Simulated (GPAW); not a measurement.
## A GW chain in GPAW: BaS (Fm-3m)

Aim: the G0W0 gap of BaS (Fm-3m) on PBE, step by step.

Calculated with GPAW 26.7.0; PBE and many-body steps on it, plane waves.

## 1. The structure

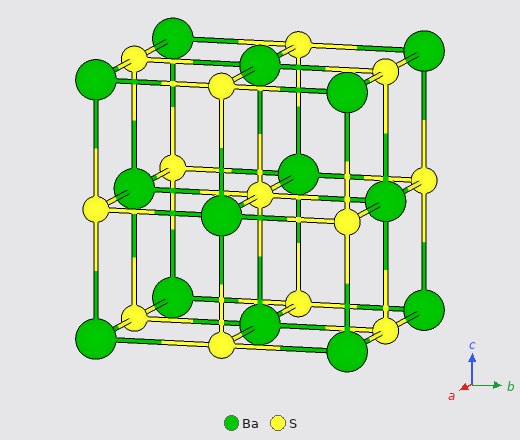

The starting structure, seen slightly off an axis (barium green, sulfur yellow). This picture shows the conventional cell, with its axes. Some periodic images of atoms are drawn too.

The cell and positions come from the Crystallography Open Database and are kept as given unless a step says otherwise. Spin-orbit coupling is left out unless a step names it.

## 2. Ground state

This step: GPAW 26.7.0; DFT, PBE, plane waves, PAW.

The ground-state density comes first.

The input, run.py:

```python
import json
import numpy as np
from gpaw.mpi import world
from ase import Atoms
from gpaw import GPAW, PW, FermiDirac

atoms = Atoms(['Ba', 'S'],
    cell=[[0.0000000000, 3.1937500000, 3.1937500000],
      [3.1937500000, 0.0000000000, 3.1937500000],
      [3.1937500000, 3.1937500000, 0.0000000000]],
    scaled_positions=[[0.0000000000, 0.0000000000, 0.0000000000],
      [0.5000000000, 0.5000000000, 0.5000000000]],
    pbc=(True, True, True))
calc = GPAW(mode=PW(450),
    xc='PBE',
    kpts={'size': (6, 6, 6), 'gamma': True},
    occupations=FermiDirac(0.001),
    nbands=-7,
    convergence={'density': 1e-6, 'bands': -3},
    maxiter=100,
    txt='gs.txt')
atoms.calc = calc
res = {'energy': atoms.get_potential_energy()}
kpts = calc.get_ibz_k_points()
res['kpts'] = kpts
res['eigenvalues'] = [calc.get_eigenvalues(kpt=k) for k in range(len(kpts))]
res['n_electrons'] = calc.get_number_of_electrons()
calc.write('gs.gpw')

if world.rank == 0:
    with open('result.json', 'w') as f:
        json.dump(res, f, default=lambda x: x.tolist())
```

Command:

```bash
> mpirun -n 4 gpaw python run.py
```

Numbers of over 12 decimals in the logs are rounded to 6 here.

Output:

```text
__  _  _
 | _ |_)|_||  |
 |__||  | ||/\| - 26.7.0

Input parameters:
  mode=PW(ecut=450.000000),
  convergence={'density': 1e-06, 'bands': -3},
  kpts=MonkhorstPack(size=(6, 6, 6), gamma=True),
  maxiter=100,
  nbands=-7,
  occupations=Occupations(name='fermi-dirac', width=0.001, fixmagmom=False),
  xc=XC(name='PBE')
  [... matrices ...]
Diagonalizing LCAO Hamiltonian
Converting LCAO to pw mode

                 S

       Ba

Atoms  # Å, Bohr magnetons
|   | symbol |        x |        y |        z |    initial magnetic moments |
| 0 |     Ba | 0.000000 | 0.000000 | 0.000000 | ( 0.0000,  0.0000,  0.0000) |
| 1 |      S | 3.193750 | 3.193750 | 3.193750 | ( 0.0000,  0.0000,  0.0000) |

Unit cell  # Å
| periodic |        x |        y |        z |  lengths |    angles |
|      yes | 0.000000 | 3.193750 | 3.193750 | 4.516645 | 60.000000 |
|      yes | 3.193750 | 0.000000 | 3.193750 | 4.516645 | 60.000000 |
|      yes | 3.193750 | 3.193750 | 0.000000 | 4.516645 | 60.000000 |

Number of symmetries: 48
Symmetry operations  # r_c * U_cc + t_c -> r_c
|    | kind |            matrix            |
|  0 |  σ   |  1, 0, 0,  1, 0,-1,  1,-1, 0 |
|  1 |  C2  |  1, 0, 0,  1,-1, 0,  1, 0,-1 |
|  2 |  E   |  1, 0, 0,  0, 1, 0,  0, 0, 1 |
|  3 |  σ   |  1, 0, 0,  0, 0, 1,  0, 1, 0 |
|  4 |  C4  |  1, 0,-1,  1, 0, 0,  1,-1, 0 |
|  5 |  S6  |  1, 0,-1,  1,-1, 0,  1, 0, 0 |
|  6 |  σ   |  1, 0,-1,  0, 1,-1,  0, 0,-1 |
|  7 |  C3  |  1, 0,-1,  0, 0,-1,  0, 1,-1 |
|  8 |  S6  |  1,-1, 0,  1, 0, 0,  1, 0,-1 |
|  9 |  C4  |  1,-1, 0,  1, 0,-1,  1, 0, 0 |
| 10 |  C3  |  1,-1, 0,  0,-1, 1,  0,-1, 0 |
| 11 |  σ   |  1,-1, 0,  0,-1, 0,  0,-1, 1 |
| 12 |  σ   |  0, 1, 0,  1, 0, 0,  0, 0, 1 |
| 13 |  C4  |  0, 1, 0,  0, 1,-1, -1, 1, 0 |
| 14 |  C3  |  0, 1, 0,  0, 0, 1,  1, 0, 0 |
| 15 |  S6  |  0, 1, 0, -1, 1, 0,  0, 1,-1 |
| 16 |  C2  |  0, 1,-1,  1, 0,-1,  0, 0,-1 |
| 17 |  σ   |  0, 1,-1,  0, 1, 0, -1, 1, 0 |
| 18 |  S4  |  0, 1,-1,  0, 0,-1,  1, 0,-1 |
| 19 |  C4  |  0, 1,-1, -1, 1, 0,  0, 1, 0 |
| 20 |  C3  |  0, 0, 1,  1, 0, 0,  0, 1, 0 |
| 21 |  σ   |  0, 0, 1,  0, 1, 0,  1, 0, 0 |
| 22 |  S6  |  0, 0, 1,  0,-1, 1, -1, 0, 1 |
| 23 |  C4  |  0, 0, 1, -1, 0, 1,  0,-1, 1 |
| 24 |  S4  |  0, 0,-1,  1, 0,-1,  0, 1,-1 |
| 25 |  C3  |  0, 0,-1,  0, 1,-1,  1, 0,-1 |
| 26 |  C2  |  0, 0,-1,  0,-1, 0, -1, 0, 0 |
| 27 |  S6  |  0, 0,-1, -1, 0, 0,  0,-1, 0 |
| 28 |  S4  |  0,-1, 1,  1,-1, 0,  0,-1, 0 |
| 29 |  C4  |  0,-1, 1,  0, 0, 1, -1, 0, 1 |
| 30 |  C2  |  0,-1, 1,  0,-1, 0,  1,-1, 0 |
| 31 |  σ   |  0,-1, 1, -1, 0, 1,  0, 0, 1 |
| 32 |  C3  |  0,-1, 0,  1,-1, 0,  0,-1, 1 |
| 33 |  S6  |  0,-1, 0,  0, 0,-1, -1, 0, 0 |
| 34 |  S4  |  0,-1, 0,  0,-1, 1,  1,-1, 0 |
| 35 |  C2  |  0,-1, 0, -1, 0, 0,  0, 0,-1 |
| 36 |  C2  | -1, 1, 0,  0, 1, 0,  0, 1,-1 |
| 37 |  S6  | -1, 1, 0,  0, 1,-1,  0, 1, 0 |
| 38 |  S4  | -1, 1, 0, -1, 0, 1, -1, 0, 0 |
| 39 |  C3  | -1, 1, 0, -1, 0, 0, -1, 0, 1 |
| 40 |  S6  | -1, 0, 1,  0, 0, 1,  0,-1, 1 |
| 41 |  C2  | -1, 0, 1,  0,-1, 1,  0, 0, 1 |
| 42 |  C3  | -1, 0, 1, -1, 1, 0, -1, 0, 0 |
| 43 |  S4  | -1, 0, 1, -1, 0, 0, -1, 1, 0 |
| 44 |  C2  | -1, 0, 0,  0, 0,-1,  0,-1, 0 |
| 45 |  i   | -1, 0, 0,  0,-1, 0,  0, 0,-1 |
| 46 |  σ   | -1, 0, 0, -1, 1, 0, -1, 0, 1 |
| 47 |  C2  | -1, 0, 0, -1, 0, 1, -1, 1, 0 |

BZ-sampling:
  Number of BZ points: 216
  Number of IBZ points: 16

  Monkhorst-Pack size: [6, 6, 6]
  Monkhorst-Pack shift: [0.083333, 0.083333, 0.083333]

K-points  # in reciprocal-cell coordinates
|     |                                coordinates |     weight |
|   0 | (  0.00000000,   0.00000000,   0.00000000) | 0.00462963 |
|   1 | (  0.16666667,   0.16666667,   0.00000000) | 0.02777778 |
|   2 | (  0.16666667,   0.16666667,   0.16666667) | 0.03703704 |
|   3 | (  0.33333333,   0.16666667,   0.16666667) | 0.05555556 |
|   4 | (  0.33333333,   0.33333333,  -0.33333333) | 0.05555556 |
|   5 | (  0.33333333,   0.33333333,   0.00000000) | 0.02777778 |
|   6 | (  0.33333333,   0.33333333,   0.16666667) | 0.11111111 |
|   7 | (  0.33333333,   0.33333333,   0.33333333) | 0.03703704 |
|   8 | (  0.50000000,   0.33333333,  -0.33333333) | 0.11111111 |
|   9 | (  0.50000000,   0.33333333,  -0.16666667) | 0.05555556 |
| ... |                                            |            |
|  15 | (  0.50000000,   0.50000000,   0.50000000) | 0.01851852 |

Plane wave coefficients: 1428
Cutoff: 450.000000 eV

Spin-components: 1 (collinear spins)
Bands:           15
Projectors:      11
Spin-degeneracy: 2
Datatype:        complex128

  Storage: CPU
  Wave functions: 5_418_240 bytes (1_354_560 per core)
  Projectors: 7_946_752 bytes (1_986_688 per core)
  [... matrices ...]
Parallelization:
  kpt:    4
  domain: 1
  band:   1

Density:
  Valence electrons: 16.0
  Components: 1
  Grid points: [24 24 24]
  Charge: 0.0  # |e|

Potential:
  Grid points: [24 24 24]

species:
  Ba:
    name:    Barium
    Z:       56.0
    valence: 10
    core:    46
    charge:  0.0  # [|e|]
    compensation charges:
      type: gauss
      rc: 0.37  # [Å]
      lmax: 2
    cutoffs:
      filter: 2.06  # [Å]
      core: 2.33  # [Å]
    projectors
    | kind |    occ | energy [eV] | rcut [Å] |
    |   5s |  2.000 |     -33.644 |    1.164 |
    |   6s |  2.000 |      -3.229 |    1.164 |
    |   5p |  6.000 |     -18.744 |    1.164 |
    |    p |        |       0.000 |    1.164 |
    |    d |        |       0.000 |    1.164 |
    |    d |        |      27.211 |    1.164 |

    Using partial waves for Ba as LCAO basis

  S:
    name:    Sulfur
    Z:       16.0
    valence: 6
    core:    10
    charge:  0.0  # [|e|]
    compensation charges:
      type: gauss
      rc: 0.24  # [Å]
      lmax: 2
    cutoffs:
      filter: 1.77  # [Å]
      core: 1.66  # [Å]
    projectors
    | kind |    occ | energy [eV] | rcut [Å] |
    |   3s |  2.000 |     -17.254 |    0.974 |
    |   3p |  4.000 |      -7.008 |    0.979 |
    |    s |        |       9.957 |    0.974 |
    |    p |        |      20.203 |    0.979 |
    |    d |        |       0.000 |    0.900 |

    Using partial waves for S as LCAO basis

Reference energy: -232135.462409  # eV

eigensolver:
  PPCG
  Converge bands: -3
  niter=2

density mixing:
  MSR1-Mixer
  Pratt-step length: 0.05
  Maximum mixing coefficient: 0.75
  Old densities: 10
  SVD Regularization: 0.005
  Good broyden scale: 1.0
  Trust region scale: 1.0
  Backstep threshold: 4.0
  History deletion threshold: 6.0
  Fourier metric: weight=20.0, sigma=0.015

occupation numbers:
  Fermi-Dirac:
    width: 0.0010  # eV

poisson solver:
  ecut: 3600.000000  # eV

xc functional:
  name: PBE with 2 nearest neighbor stencil

Initialization done in: 0.874 s

convergence criteria:
- Maximum integral of absolute [dens]ity change: 1e-06 electrons / valence electron
- Maximum [total energy] change in last 3 cyles: 0.0005 eV / valence electron
- Maximum integral of absolute [eigenst]ate change: 4e-08 eV^2 / valence electron
maximum number of iterations: 100

SCF iterations
|iter     |     time |      energy | eigst |  dens |
|iter:   1|  |  -10.583186 | +1.61 |       |
|iter:   2|  |  -10.485943 | +0.55 | -1.03 |
|iter:   3|  |  -10.146256 | +0.12 | -1.08 |
|iter:   4|  |  -10.152657 | -0.75 | -1.55 |
|iter:   5|  |  -10.156645 | -1.78 | -1.91 |
|iter:   6|  |  -10.156806c| -3.00 | -2.80 |
|iter:   7|  |  -10.156812c| -3.93 | -3.50 |
|iter:   8|  |  -10.156813c| -4.74 | -3.91 |
|iter:   9|  |  -10.156813c| -5.59 | -5.14 |
|iter:  10|  |  -10.156813c| -6.63 | -5.55 |
|iter:  11|  |  -10.156813c| -7.57c| -6.60c|

Converged in 11 steps
SCF loop duration: 2.154 s (0.196 s/step)
Energy contributions relative to reference atoms: (reference = -232135.462409)
  [... matrices ...]
Energy contributions:
  Kinetic:          11.577368
  Coulomb:         -10.097637
  Zero:             -0.037831
  External:          0.000000
  Xc:              -11.598714
  Entropy:          -0.000000
  Spinorbit:         0.000000
  ----------------------------
  Free energy:     -10.156813
  Extrapolated:    -10.156813

dipole moment: (-38.646445, -38.646445, -38.646445)  # |e|*Ang

Fermi level: 6.031
Eigenvalues  # (at kpt = [0.000, 0.000, 0.000])
| band index |      eig [eV] | occ [0-2] |
|          0 |       -21.163 |     2.000 |
|          1 |        -6.250 |     2.000 |
|          2 |        -6.250 |     2.000 |
|          3 |        -6.250 |     2.000 |
|          4 |        -5.479 |     2.000 |
|          5 |         4.862 |     2.000 |
|          6 |         4.862 |     2.000 |
|          7 |         4.862 |     2.000 |
|          8 |         8.483 |     0.000 |
|          9 |         8.753 |     0.000 |
|         10 |         8.753 |     0.000 |
|         11 |         8.753 |     0.000 |
|         12 |         9.675 |     0.000 |
|         13 |         9.675 |     0.000 |
|         14 |        13.492 |     0.000 |

Gap: 2.132 eV
Transition (v -> c):
  (s=0, k=0, n=7, [0.00, 0.00, 0.00]) -> (s=0, k=12, n=8, [0.50, 0.50, 0.00])
Direct/indirect transitions are different
Direct gap: 2.262 eV
Transition at: (s=0, k=12, n=7, [0.50, 0.50, 0.00])
# Writing to gs.gpw (mode='')
  [... matrices ...]
```

The job ended after 4.6 s (4 MPI ranks of Arm Neoverse V2, shared host; peak memory 0.63 GiB; 18 s of CPU time).

This step gave:

```yaml
total_energy: -10.16 eV
gap: 2.132 eV
k_of_the_valence_top: 0, 0, 0
k_of_the_conduction_bottom: 0.5, 0.5, 0
least_direct_gap: 2.262 eV
```

The gap is indirect, with the least direct gap 0.13 eV higher.

## 3. Bands along the symmetry lines

The cheap functional maps the bands first; the places of the edges decide which points the dearer methods must see.

The input, run.py:

```python
import json
import numpy as np
from gpaw.mpi import world
from gpaw import GPAW

path = [[0.000000, 0.000000, 0.000000],
    [0.062500, 0.000000, 0.062500],
    [0.125000, 0.000000, 0.125000],
    [0.187500, 0.000000, 0.187500],
    [0.250000, 0.000000, 0.250000],
    [0.312500, 0.000000, 0.312500],
    [0.375000, 0.000000, 0.375000],
    [0.437500, 0.000000, 0.437500],
    [0.500000, 0.000000, 0.500000],
    [0.515625, 0.031250, 0.515625],
    [0.531250, 0.062500, 0.531250],
    [0.546875, 0.093750, 0.546875],
    [0.562500, 0.125000, 0.562500],
    [0.578125, 0.156250, 0.578125],
    [0.593750, 0.187500, 0.593750],
    [0.609375, 0.218750, 0.609375],
    [0.625000, 0.250000, 0.625000],
    [0.375000, 0.375000, 0.750000],
    [0.328125, 0.328125, 0.656250],
    [0.281250, 0.281250, 0.562500],
    [0.234375, 0.234375, 0.468750],
    [0.187500, 0.187500, 0.375000],
    [0.140625, 0.140625, 0.281250],
    [0.093750, 0.093750, 0.187500],
    [0.046875, 0.046875, 0.093750],
    [0.000000, 0.000000, 0.000000],
    [0.062500, 0.062500, 0.062500],
    [0.125000, 0.125000, 0.125000],
    [0.187500, 0.187500, 0.187500],
    [0.250000, 0.250000, 0.250000],
    [0.312500, 0.312500, 0.312500],
    [0.375000, 0.375000, 0.375000],
    [0.437500, 0.437500, 0.437500],
    [0.500000, 0.500000, 0.500000],
    [0.500000, 0.468750, 0.531250],
    [0.500000, 0.437500, 0.562500],
    [0.500000, 0.406250, 0.593750],
    [0.500000, 0.375000, 0.625000],
    [0.500000, 0.343750, 0.656250],
    [0.500000, 0.312500, 0.687500],
    [0.500000, 0.281250, 0.718750],
    [0.500000, 0.250000, 0.750000],
    [0.500000, 0.218750, 0.718750],
    [0.500000, 0.187500, 0.687500],
    [0.500000, 0.156250, 0.656250],
    [0.500000, 0.125000, 0.625000],
    [0.500000, 0.093750, 0.593750],
    [0.500000, 0.062500, 0.562500],
    [0.500000, 0.031250, 0.531250],
    [0.500000, 0.000000, 0.500000]]
calc = GPAW('gs.gpw').fixed_density(kpts=path,
    symmetry='off',
    nbands=18,
    convergence={'bands': 14},
    txt='bands.txt')
res = {}
kpts = calc.get_ibz_k_points()
res['kpts'] = kpts
res['eigenvalues'] = [calc.get_eigenvalues(kpt=k) for k in range(len(kpts))]
res['n_electrons'] = calc.get_number_of_electrons()

if world.rank == 0:
    with open('result.json', 'w') as f:
        json.dump(res, f, default=lambda x: x.tolist())
```

Command:

```bash
> mpirun -n 4 gpaw python run.py
```

Output:

```text
Diagonalizing LCAO Hamiltonian
Converting LCAO to pw mode
convergence criteria:
- Maximum integral of absolute [eigenst]ate change: 4e-08 eV^2 / valence electron
maximum number of iterations: 100

SCF iterations
|iter     |     time |      energy | eigst |  dens |
|iter:   1|  |             | +2.02 |       |
|iter:   2|  |             | +1.16 |       |
|iter:   3|  |             | +0.16 |       |
[...]
|iter:   8|  |             | -6.16 |       |
|iter:   9|  |             | -7.35 |       |
|iter:  10|  |             | -8.03c|       |
SCF steps: 10
  __  _  _
 | _ |_)|_||  |
 |__||  | ||/\| - 26.7.0

Input parameters:
  mode=PW(ecut=450.000000),
  convergence={'bands': 14},
  gpts=array([24, 24, 24]),
  kpts=KPoints(kpts=array([[0.      , 0.      , 0.      ],
         [0.0625  , 0.      , 0.0625  ],
         [0.125   , 0.      , 0.125   ],
         [0.1875  , 0.      , 0.1875  ],
[...]
[0.515625, 0.03125 , 0.515625],
[...]
[0.546875, 0.09375 , 0.546875],
[...]
[0.578125, 0.15625 , 0.578125],
[...]
[0.609375, 0.21875 , 0.609375],
[...]
[0.328125, 0.328125, 0.65625 ],
[...]
[0.234375, 0.234375, 0.46875 ],
[...]
[0.140625, 0.140625, 0.28125 ],
[...]
[0.046875, 0.046875, 0.09375 ],
[...]
[0.5     , 0.0625  , 0.5625  ],
         [0.5     , 0.03125 , 0.53125 ],
         [0.5     , 0.      , 0.5     ]])),
  maxiter=100,
  nbands=18,
  occupations=Occupations(name='fermi-dirac', width=0.001, fixmagmom=False),
  parallel={},
  symmetry=Symmetry(point_group=False, time_reversal=False),
  xc=XC(name='PBE')
  [... matrices ...]
timing:  # [seconds]
  Total: 0.024  # ━━━━━━━━━━━━━━━━━━━━━━━━━━━━━━━━━━━━━━━━━━━━━━━━━━━━━━━━━━━
```

Run time: 7.1 s. Hardware: 4 MPI ranks; peak memory 0.68 GiB; 28 s of CPU time.

This step gave:

```yaml
gap: 2.132 eV
k_of_the_valence_top: 0, 0, 0
k_of_the_conduction_bottom: 0.5, 0, 0.5
least_direct_gap: 2.262 eV
```

The gap is 2.132 eV, as in the run before at this level.

The electronic bands at the labelled points (eV, zero at the top of the highest filled band; v1 is the highest filled band, c1 the lowest empty one):

```tsv
point	v4	v3	v2	v1	c1	c2	c3	c4
Γ	-10.34	0.00	0.00	0.00	3.62	3.89	3.89	3.89
X	-10.25	-0.51	-0.13	-0.13	2.13	5.95	6.05	7.52
U	-9.75	-0.93	-0.60	-0.52	3.31	5.97	6.61	6.77
jump to K	-9.75	-0.93	-0.60	-0.52	3.31	5.97	6.61	6.77
Γ	-10.34	0.00	0.00	0.00	3.62	3.89	3.89	3.89
L	-9.11	-1.91	-1.07	-1.07	5.56	5.68	6.33	6.33
W	-9.71	-1.10	-0.48	-0.48	4.30	4.30	6.31	6.89
X	-10.25	-0.51	-0.13	-0.13	2.13	5.95	6.05	7.52
```

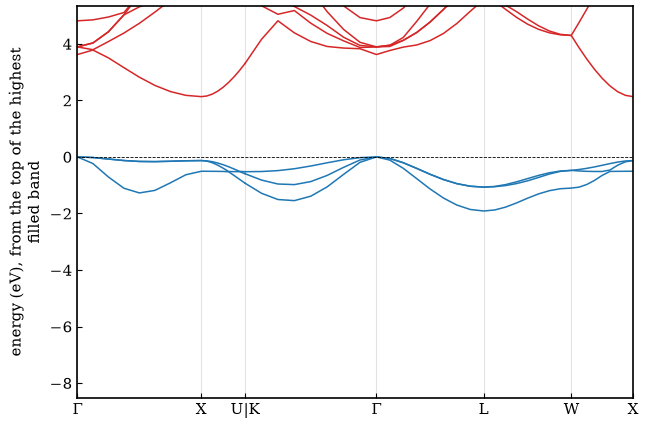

Electronic bands along the path; lines of filled and empty bands in two colours.

## 4. Empty states on the mesh, 4×4×4 mesh, 428 bands

The sums over transitions need many empty states on a uniform mesh; this step solves for them.

The input, run.py:

```python
import json
import numpy as np
from gpaw.mpi import world
from gpaw import GPAW

calc = GPAW('gs.gpw').fixed_density(kpts={'size': (4, 4, 4), 'gamma': True},
    parallel={'domain': 1, 'band': 1},
    txt='nscf.txt')
calc.diagonalize_full_hamiltonian(nbands=428)
calc.write('full.gpw', mode='all')
res = {}
kpts = calc.get_ibz_k_points()
res['kpts'] = kpts
res['eigenvalues'] = [calc.get_eigenvalues(kpt=k) for k in range(len(kpts))]
res['n_electrons'] = calc.get_number_of_electrons()

if world.rank == 0:
    with open('result.json', 'w') as f:
        json.dump(res, f, default=lambda x: x.tolist())
```

Command:

```bash
> mpirun -n 4 gpaw python run.py
```

Output:

```text
Diagonalizing LCAO Hamiltonian
Converting LCAO to pw mode
convergence criteria:
- Maximum integral of absolute [eigenst]ate change: 4e-08 eV^2 / valence electron
maximum number of iterations: 100

SCF iterations
|iter     |     time |      energy | eigst |  dens |
|iter:   1|  |             | +1.71 |       |
|iter:   2|  |             | +0.53 |       |
|iter:   3|  |             | -0.19 |       |
[...]
|iter:  11|  |             | -6.39 |       |
|iter:  12|  |             | -7.06 |       |
|iter:  13|  |             | -7.67c|       |
SCF steps: 13
  __  _  _
 | _ |_)|_||  |
 |__||  | ||/\| - 26.7.0

Input parameters:
  mode=PW(ecut=450.000000),
  convergence={'density': 1e-06, 'bands': -3},
  gpts=array([24, 24, 24]),
  kpts=MonkhorstPack(size=(4, 4, 4), gamma=True),
  maxiter=100,
  nbands=15,
  occupations=Occupations(name='fermi-dirac', width=0.001, fixmagmom=False),
  parallel={'domain': 1, 'band': 1},
  xc=XC(name='PBE')
Matrix size: 1411x1411
# Writing to full.gpw (mode='all')
  [... matrices ...]

timing:  # [seconds]
  Total: 6.789  # ━━━━━━━━━━━━━━━━━━━━━━━━━━━━━━━━━━━━━━━━━━━━━━━━━━━━━━━━━━━
```

Wall time 10 s (4 MPI ranks); peak memory 1.3 GiB.

Numbers from this step:

- gap: 2.132 eV
- k of the valence top: 0, 0, 0
- k of the conduction bottom: 0.5, 0.5, 0
- least direct gap: 2.262 eV
- k points computed: 8
- lowest point of the top converged band, above the valence top: 189.9967 eV

On this mesh the gap is 2.132 eV.

(Continued in part 2 of 2.)

[Paths, hosts, dates, memory and timing lines, banners, echoed tables and standing remarks are left out of the program output.]

[Logs are printed without paths, hosts, clocks, repeated set-up lines and the standing remarks that a program may print on its own settings, such as how far it seeks lower states.]

[Runs of the session that timed out or met a known fault of the program may be left out.]

[Hosts, paths, dates, database ids (printed as entryN), source tags and the programs' standing remarks are cut or masked in the printed files.]
